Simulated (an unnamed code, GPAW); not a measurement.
# Second-order optical response of Sn2SO (model structure)

How strongly does Sn2SO (model structure) double the frequency of light? The structure is a model built here, which may or may not match a known phase. The cell is first relaxed with the unnamed code.

Main program and level: GPAW 26.7.0; DFT, PBE, plane-wave PAW (GPAW data sets), scalar-relativistic, independent-particle second-harmonic generation.

## (1) Set-up

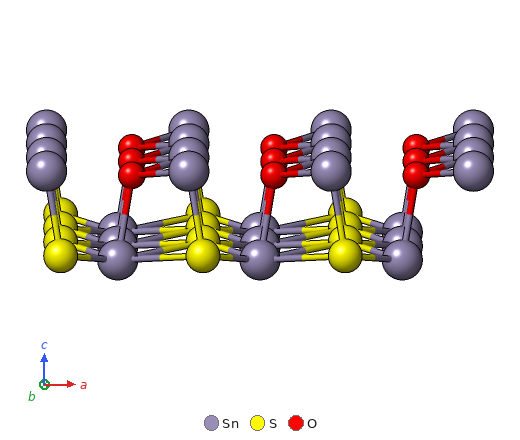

The cell as given, nearly edge on (tin purple, sulfur yellow, oxygen red). 3×3×1 cells are drawn. Some periodic images of atoms are drawn too.

The cell holds 4 atoms: 2 Sn, 1 S and 1 O. Its edges and angles: a = 4.022 Å, b = 3.700 Å, c = 29.230 Å, α = 90.0°, β = 90.0°, γ = 90.0°. The S of the upper face replaced by O in a single layer of SnS. Vacuum lies along c. The height across the vacuum is the one that the program set for its solve, not the one typed.

## (2) Relaxation

The structure was built or cut out here, so it is relaxed before any spectrum is computed.

This step: DFT, PBE, plane-wave PAW, default files, scalar-relativistic, relaxation (unnamed code).

The input, input.yaml:

```yaml
crystal:
  lattice:
    - [4.02227172, 0.0, 0.0]
    - [0.0, 3.70023012, 0.0]
    - [0.0, 0.0, 18.92544]
  atoms:
    - { symbol: Sn, position: [0.0, 0.0, 0.57172949] }
    - { symbol: Sn, position: [0.5, 0.5, 0.42827051] }
    - { symbol: S, position: [0.0991, 0.0, 0.44463758] }
    - { symbol: O, position: [0.5991, 0.5, 0.55536242] }
  periodic: [true, true, false]
kpoints:
  mp_grid: { grid: [6, 6, 1] }
scf:
  occupations: { method: fermi_dirac, width: 0.05 }
hamiltonian:
  xc: pbe
output:
  forces: true
  stress: true
relax:
  f_tol: 0.02
  max_steps: 50
  cell: {}
```

Run with:

```sh
dft run input.yaml --threads 1 --pin off --max-ram 4096MiB --backend cpu --events-out ev --progress --plain --runs-dir out
```

Numbers of over 12 decimals in the logs are rounded to 6 here.

Output:

```text
[...]
F+E_penalty+E_count = -13518.36013294 eV   max|allowed force component| = 8.239e-3 eV/Å   (the final SCF, on the basis selected at the relaxed cell)
  cell:  # Å, volume = 506.3892 Å³
    - [4.758831, 0.0, 0]
    - [0.0, 3.640446, 0.0]
    - [0, 0.0, 29.230049]
  atoms:
    - { symbol: Sn, position: [-0.118678, 0.0, 0.372820] }
    - { symbol: Sn, position: [0.516499, 0.500000, 0.279132] }
    - { symbol: S, position: [0.135969, 0.0, 0.294036] }
    - { symbol: O, position: [0.664410, 0.500000, 0.348944] }
[key lines of the parts left out:]
SCF converged after 7 iterations
Free energy (F): -13518.360133 eV
Fermi energy:    -4.231768 eV
P = ½ c Tr σ = 0.0021 N/m
```

The job ended after 5.2 min (1 thread of Arm Neoverse V1, shared host; peak memory 0.58 GiB).

With the open boundary the program solves in a cell lengthened to 29.2 Å along the normal; volumes below are of that cell.

Step by step:

```
step  energy less that of the first step (eV)  largest force component (eV/Å)  volume (Å³)
   1                                   0.0000                          1.7051       435.04
   2                                  -0.6028                          1.0240       437.77
   3                                  -0.8311                          0.3417       442.15
   4                                  -0.9240                          0.2816       458.89
   5                                  -0.9332                          0.2015       464.25
   6                                  -0.9453                          0.0751       470.78
   7                                  -0.9488                          0.0792       475.28
   8                                  -0.9540                          0.0363       481.86
   9                                  -0.9558                          0.0301       482.67
  10                                  -0.9564                          0.0152       481.42
  11                                  -0.9567                          0.0097       480.45
 12*                                  -0.9838                          0.0081       480.45
  13                                  -0.9885                          0.0196       487.88
  14                                  -0.9897                          0.0587       498.93
  15                                  -0.9807                          0.2006       503.85
  16                                  -0.9898                          0.0147       500.08
 17*                                  -0.9971                          0.0149       500.08
  18                                  -0.9971                          0.0080       502.61
  19                                  -0.9967                          0.0082       506.39
 20*                                  -0.9983                          0.0082       506.39
```

Relaxation steps marked * repeat the geometry before them on a plane-wave basis chosen anew for their cell, so energy and pressure can jump there. Relaxation step 15 was tried and not accepted.

The run keeps the 2 symmetry operations that it works with, so distortions that break them were not tested.

```
cell as run  before  after   change
      a (Å)   4.022  4.759  +18.3 %
      b (Å)   3.700  3.640   -1.6 %
```

The atoms that moved most (Å, along periodic axes as changes of fractional coordinates times the final cell, across vacuum about the mean position):

```
atom      dx     dy      dz  length
 Sn1  -0.565  0.000   0.077   0.570
  O4   0.311  0.000  -0.311   0.440
  S3   0.175  0.000   0.180   0.251
 Sn2   0.079  0.000   0.054   0.095
```

The relaxed structure:

```cif
data_structure
_symmetry_space_group_name_H-M 'P 1'
_symmetry_Int_Tables_number 1
_cell_length_a 4.7588
_cell_length_b 3.6404
_cell_length_c 29.2300
_cell_angle_alpha 90.000
_cell_angle_beta 90.000
_cell_angle_gamma 90.000
_cell_volume 506.39
loop_
_atom_site_label
_atom_site_type_symbol
_atom_site_fract_x
_atom_site_fract_y
_atom_site_fract_z
_atom_site_occupancy
Sn1 Sn 0.88132 0.00000 0.37282 1
Sn2 Sn 0.51650 0.50000 0.27913 1
S3 S 0.13597 0.00000 0.29404 1
O4 O 0.66441 0.50000 0.34894 1
```

The relaxation ends with a largest force component of 0.0082 eV/Å.

## (3) Ground state

First the ground state: is it a metal or has it a gap?

This step: DFT, PBE, plane-wave PAW (GPAW data sets), scalar-relativistic, ground state (GPAW 26.7.0).

The cell differs from the one that the last finished run ended in (c 29.230 → 18.925 Å).

The input, gs.py:

```python
from ase import Atoms
from ase.dft.bandgap import bandgap
from gpaw import GPAW, PW, FermiDirac

atoms = Atoms(['Sn', 'Sn', 'S', 'O'],
              cell=[[4.75883142, 0.00000000, 0.00000000],
                    [0.00000000, 3.64044606, 0.00000000],
                    [0.00000000, 0.00000000, 18.92544000]],
              scaled_positions=[[0.88132196, 0.00000000, 0.57234998],
                                [0.51649877, 0.50000000, 0.42765002],
                                [0.13596949, 0.00000000, 0.45066931],
                                [0.66440977, 0.50000000, 0.53547356]],
              pbc=[True, True, False])
atoms.calc = GPAW(mode=PW(450), xc='PBE', kpts={'size': (5, 6, 1), 'gamma': True},
                  occupations=FermiDirac(0.05), maxiter=150, txt='gs.txt')
print('energy (eV)', atoms.get_potential_energy())
print('Fermi level (eV)', atoms.calc.get_fermi_level())
print('valence electrons', atoms.calc.get_number_of_electrons())
print('gap (eV)', bandgap(atoms.calc, output=None)[0])
print('direct gap (eV)', bandgap(atoms.calc, direct=True, output=None)[0])
atoms.calc.write('gs.gpw')
```

Run with:

```sh
OMP_NUM_THREADS=1 python gs.py
```

Output:

```text
__  _  _
 | _ |_)|_||  |
 |__||  | ||/\| - 26.7.0

Versions:
  Python: 3.12.14
  ASE:    3.29.0
  Numpy:  2.5.5
  Scipy:  1.18.1
  Libxc:  7.0.0

Input parameters:
  mode=PW(ecut=450.000000),
  kpts=MonkhorstPack(size=(5, 6, 1), gamma=True),
  maxiter=150,
  occupations=Occupations(name='fermi-dirac', width=0.05, fixmagmom=False),
  xc=XC(name='PBE')

Diagonalizing LCAO Hamiltonian
Converting LCAO to pw mode
[...]
|         24 |         2.696 |     0.000 |
|         25 |         2.908 |     0.000 |

Gap: 1.791 eV
Transition (v -> c):
  (s=0, k=0, n=19, [0.00, 0.00, 0.00]) -> (s=0, k=3, n=20, [0.00, 0.50, 0.00])
Direct/indirect transitions are different
Direct gap: 1.915 eV
Transition at: (s=0, k=3, n=19, [0.00, 0.50, 0.00])
vacuum-level: 2.679  # V

--- standard output ---
energy (eV) -19.365342
Fermi level (eV) -1.574962
valence electrons 40.0
gap (eV) 1.790526
direct gap (eV) 1.914686
[key lines of the parts left out:]
Converged in 11 steps
Free energy:     -19.365342
dipole moment: (2.927197, -23.974439, 0.048251)  # |e|*Ang
```

Numbers from this step:

- energy: -19.37 eV
- Fermi energy: -1.575 eV
- gap on the k-mesh: 1.791 eV
- direct gap on the mesh: 1.915 eV
- electrons: 40

There is a gap, 1.79 eV on this mesh (points off the mesh can give less).

## (4) Momentum matrix elements

First the matrix elements, on the mesh without point-group folding.

This step: DFT, PBE, plane-wave PAW (GPAW data sets), scalar-relativistic, bands at fixed density, momentum matrix elements (GPAW 26.7.0).

The input, nlo.py:

```python
from ase.dft.bandgap import bandgap
from gpaw import GPAW, FermiDirac
from gpaw.nlopt.matrixel import make_nlodata

calc = GPAW('gs.gpw').fixed_density(kpts={'size': (12, 15, 1), 'gamma': True}, nbands=42, convergence={'bands': 36},
                                    occupations=FermiDirac(0.001), symmetry={'point_group': False, 'time_reversal': True}, txt='nlo.txt')
print('gap (eV)', bandgap(calc, output=None)[0])
print('direct gap (eV)', bandgap(calc, direct=True, output=None)[0])
calc.write('nlo.gpw', mode='all')
make_nlodata('nlo.gpw', ni=8, nf=36).write('mml.npz')
```

Run with:

```sh
OMP_NUM_THREADS=1 python nlo.py
```

Output:

```text
Diagonalizing LCAO Hamiltonian
Converting LCAO to pw mode
convergence criteria:
- Maximum integral of absolute [eigenst]ate change: 4e-08 eV^2 / valence electron
maximum number of iterations: 150

SCF iterations
|iter     |      energy | eigst |  dens |
|iter:   1||             | +2.67 |       |
|iter:   2||             | +1.32 |       |
|iter:   3||             | +0.71 |       |
[...]
|iter:  13||             | -6.54 |       |
|iter:  14||             | -7.14 |       |
|iter:  15||             | -7.62c|       |
SCF steps: 15
  __  _  _
 | _ |_)|_||  |
[...]
--------------------------------------------------------------------
Compute the momentum matrix elements:        10.011     0.005   0.1% |
 Contribution from PAW corrections:           1.427     1.427  14.3% |-----|
 Contribution from pseudo wave functions:     8.578     8.578  85.7% |---------------------------------|
Get energies and fermi levels:                0.000     0.000   0.0% |
Other:                                        0.000     0.000   0.0% |
--------------------------------------------------------------------
Total:                                                 10.011 100.0%
```

Read-outs, printed or worked out from the files:

```
direct gap on the mesh : 1.932 eV
```

## (5) Second-harmonic generation

χ(2) couples two photons to one and vanishes in a crystal with a centre of inversion.

This step: DFT, PBE, plane-wave PAW (GPAW data sets), scalar-relativistic, independent-particle second-harmonic generation (GPAW 26.7.0).

The input, shg.py:

```python
import numpy as np
from gpaw.mpi import world
from gpaw.nlopt.basic import NLOData
from gpaw.nlopt.shg import get_shg

nlodata = NLOData.load('mml.npz', comm=world)
w = np.linspace(0.05, 6, 121)
for pol in ['xxx', 'xxz', 'xyy', 'xzz']:
    x = get_shg(nlodata, freqs=w, eta=0.1, pol=pol, eshift=0.5, gauge='lg', out_name=f'shg_{pol}.npy')
    np.savetxt(f'shg_{pol}.txt', np.c_[w, x[1].real * 1e12, x[1].imag * 1e12], fmt='%.5g', header='eV, Re and Im chi(2) in pm/V')
```

Run with:

```sh
OMP_NUM_THREADS=1 python shg.py
```

Output:

```text

--- standard output ---
Calculating SHG spectrum (in 1 cores).
Calculation in the lg gauge for element xxx.
[...]
```

Numbers from this step:

| Item | Value |
| --- | --- |
| largest chi(2) component at low energy | 27.56 nm pm/V |
| largest chi(2) at a resonance | 680.8 nm pm/V |

The |χ(2)(−2ω;ω,ω)| by pump photon energy; values in nm pm/V:

```
pump photon energy (eV)   xxx   xxz   xyy   xzz
                    0.5  21.5  32.5  22.8  6.22
                    1.0  71.8  61.6  36.3  6.12
                    1.5   446   114   124  8.54
                    2.0   618   134   305  29.5
                    2.5   250  82.3   657  39.1
                    3.0   100  88.0   306  76.9
                    3.5  58.9  43.1   173  32.4
                    4.0  27.2  48.0  72.4  26.8
                    4.5  49.4  16.3  43.5  14.3
                    5.0  36.3  29.8  88.8  18.6
                    5.5  28.9  13.1  61.2  18.1
                    6.0  9.21  21.1  50.5  18.7
```

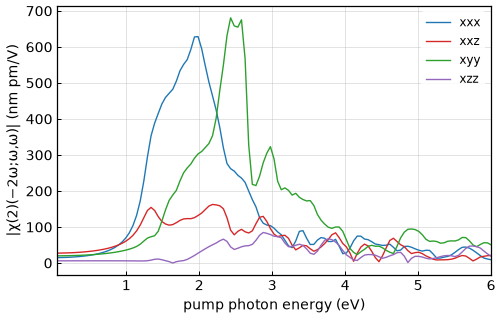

|χ(2)(−2ω;ω,ω)|, plotted against pump photon energy.

## (6) Results

| Quantity | Value |
| --- | --- |
| largest chi(2) component at low energy (second-harmonic generation, xxz, scissors 0.5 eV) | 27.6 nm pm/V |

The largest component at low energy is 27.6 nm pm/V with a scissors shift of 0.5 eV; the highest resonance of the components run reaches 681 nm pm/V on the program's fine grid, a height that hangs on mesh and broadening. Heights and fine structure depend on the k-mesh and the broadening typed. These are independent-particle sums without local fields or excitons; the scissors shift is typed, and χ(2) falls as the gap grows. The scripts print values over the cell's volume; the tables give them times the cell height, 1.89 nm. Besides steps told in other documents, this task had 2 steps that the program refused or didn't finish and 2 runs with a known fault of program or setting; those not told in a step above aren't shown.

[Machine, clock and banner lines and Python warnings are left out of the logs.]

[Logs are printed without paths, hosts, clocks, repeated set-up lines and the standing remarks that a program may print on its own settings, such as how far it seeks lower states.]

[Hosts, paths, dates, database ids (printed as entryN), source tags and the programs' standing remarks are cut or masked in the printed files.]
